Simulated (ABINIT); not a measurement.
# NaMgF₃: electron bands

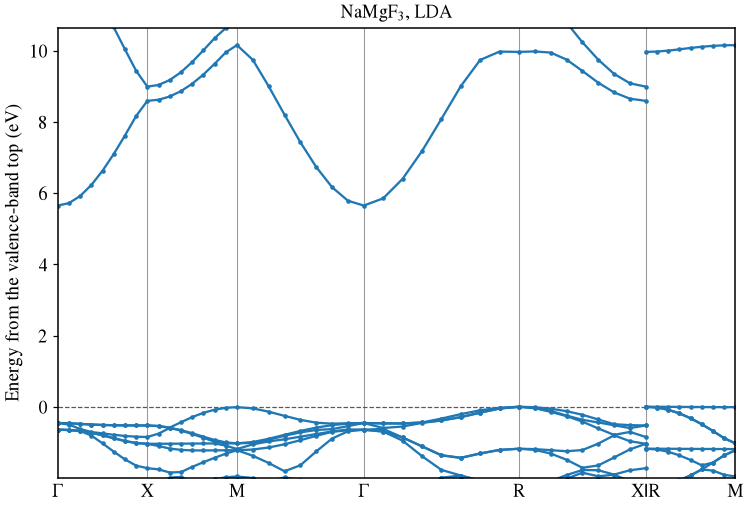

NaMgF₃ in the cubic space group Pm3̄m; a = 3.951 Å. The bands below were taken from an LDA calculation by ABINIT (a plane-wave cutoff of 1034 eV). Dots are the computed points. Zero is the top of the valence band.

On the lines shown, the highest filled state is at R, the lowest empty one at Γ. That makes an indirect gap of 5.65 eV. Vertical transitions start at 6.11 eV, at Γ. Another maximum, at M, lies only 10 meV lower. Gaps from LDA tend to fall short of measured ones, often by a third or more. Whether NaMgF₃ takes this structure at room conditions isn't tested here.

| point | highest filled (eV) | lowest empty (eV) | difference (eV) |
| --- | --- | --- | --- |
| Γ | −0.46 | 5.65 | 6.11 |
| X | −0.53 | 8.59 | 9.12 |
| M | −0.01 | 10.16 | 10.17 |
| R | 0.00 | 9.97 | 9.97 |

Wall times in the study that this comes from, which may hold more runs than are used here (ABINIT, LDA, NaMgF3, 5 atoms, cutoff 38 Ha), all on 4 MPI ranks of Arm Neoverse V1, shared host:

| run | k-mesh | wall time |
| --- | --- | --- |
| SCF | 6×6×6 | 31 s |
| bands | – | 33 s |

Each time is that of one step. Some steps read the files of earlier runs, which need not all be listed here.
